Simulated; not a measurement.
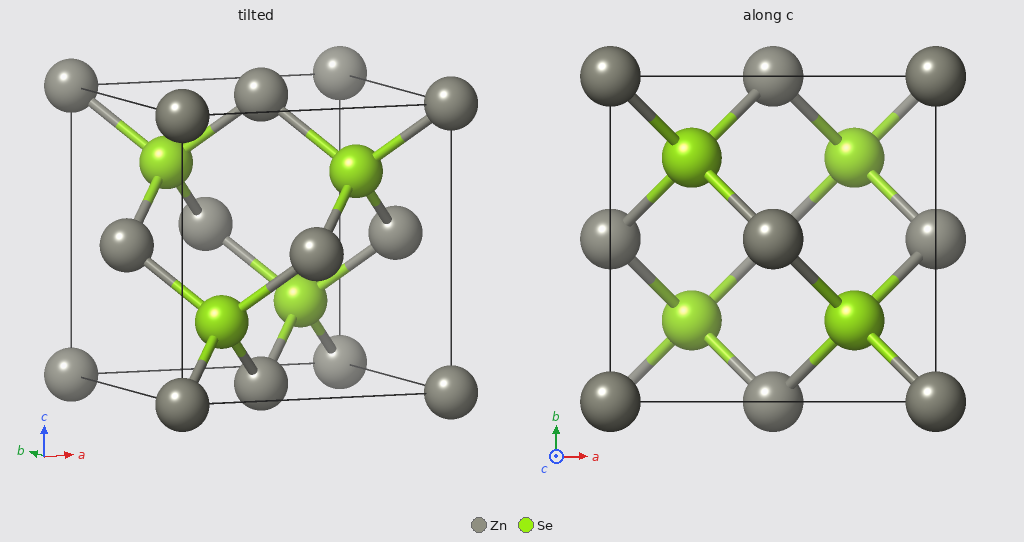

Ball-and-stick drawing of the structure, looking slightly off an axis and along the c axis. The conventional unit cell is outlined; an atom on or near a face, edge or corner is repeated at each equivalent position.

ZnSe, space group F-43m (No. 216), a = 5.77 Å, b = 5.77 Å, c = 5.77 Å, α = 90.00°, β = 90.00°, γ = 90.00°.

The numbers come from DFT PBE, scalar-relativistic, plane waves, PAW, using plane waves up to 420 eV, k-points about 0.24 Å⁻¹ apart, no spin polarisation.

What is the band gap, if any?

A semiconductor at this level, with a gap of 1.08 eV on the k-mesh (the true edges may lie between mesh points, so the gap can be somewhat smaller).

Give the high-frequency dielectric constant.

ε∞ averages 7.4.

The cell started as a structure as deposited in the Crystallography Open Database. Earlier steps of the study may have refined or changed the cell and positions. It was the input of a calculation with the program.

Cost: the PBE phonon run behind this took 37 s of wall time on one thread of Intel Xeon 6975P-C (Granite Rapids), with a peak memory of 0.83 GiB. The host was shared, and the program was a development build.
